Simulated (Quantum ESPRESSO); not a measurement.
# Bands of WS₂ along high-symmetry lines

WS₂ (space group P6₃/mmc, No. 194), with a = 3.153 Å and c = 12.323 Å. The plot shows bands computed with PBE and spin–orbit coupling in Quantum ESPRESSO (a plane-wave cutoff of 1306 eV and 18 × 18 × 4 k-points). Dots are the computed points. Zero is the top of the valence band.

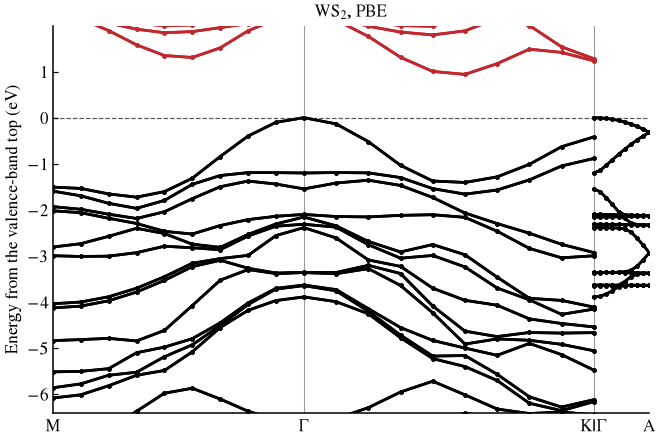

## Read from the plot

1. Where on the path is the highest filled state?
2. Where does the lowest empty state lie?
3. Is the gap on this path direct, and how large is it?

## Answers

1. At Γ.
2. Between K and Γ (about 44 % of the way from K).
3. Indirect, 0.94 eV; the smallest vertical gap is 1.65 eV.

PBE as a rule gives too small a gap, so the measured one is probably larger.

Measured cost of this study's runs, whether or not they are used above (Quantum ESPRESSO's pw.x, PBE, spin-orbit, WS2, 6 atoms, cutoff 1306.1 eV), all on 4 MPI ranks of Intel Xeon 6975P-C (Granite Rapids), shared host:

| run | k-mesh | wall time |
| --- | --- | --- |
| SCF | 18×18×4 | 12 min |
| bands at fixed density | – | 3.2 min |

Each time is that of one step. Some steps read the files of earlier runs, which need not all be listed here.

[This study's Quantum ESPRESSO runs used version 7.5.]
